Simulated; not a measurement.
# CsPbBr₃: the dielectric function

CsPbBr₃ in the cubic space group Pm3̄m, a = 5.870 Å. The run used r²SCAN, for independent particles, on a mesh of 4 × 4 × 4 k-points, with Gaussian lines of 0.17 eV full width.

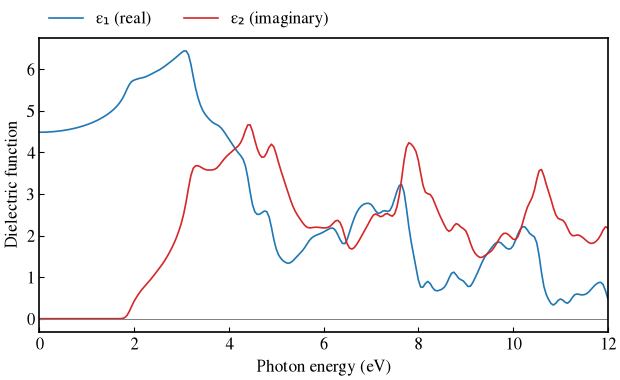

With the ions held still, the dielectric constant at zero frequency is 4.49; its root, 2.12, is the refractive index between the lattice vibrations and the gap. ε₂ is largest at 4.5 eV, where it reaches 4.66, with further clear peaks at 4.9, 7.8 and 10.6 eV. Nowhere in the plot does ε₁ fall below zero. The smallest vertical gap on the mesh is 1.89 eV.

Small bumps, above all near the onset, can be left over from the k-mesh. Excitons are missing, so measured absorption is stronger near its onset. Local fields are left out too. Two errors of the gap work against each other: r²SCAN as a rule makes it too small, and leaving out spin–orbit coupling, which is sizeable for Pb, as a rule makes it too large. As a pure bulk crystal this form is stable only at raised temperature.

Unless a measurement is named, the values are calculated.

Cost of the run (SCF and optical response, r2SCAN, CsPbBr3, 5 atoms, k-mesh 4×4×4, cutoff 500 eV, dense mesh 4×4×4): 27 s of wall time on 4 threads of Arm Neoverse V2, shared host.
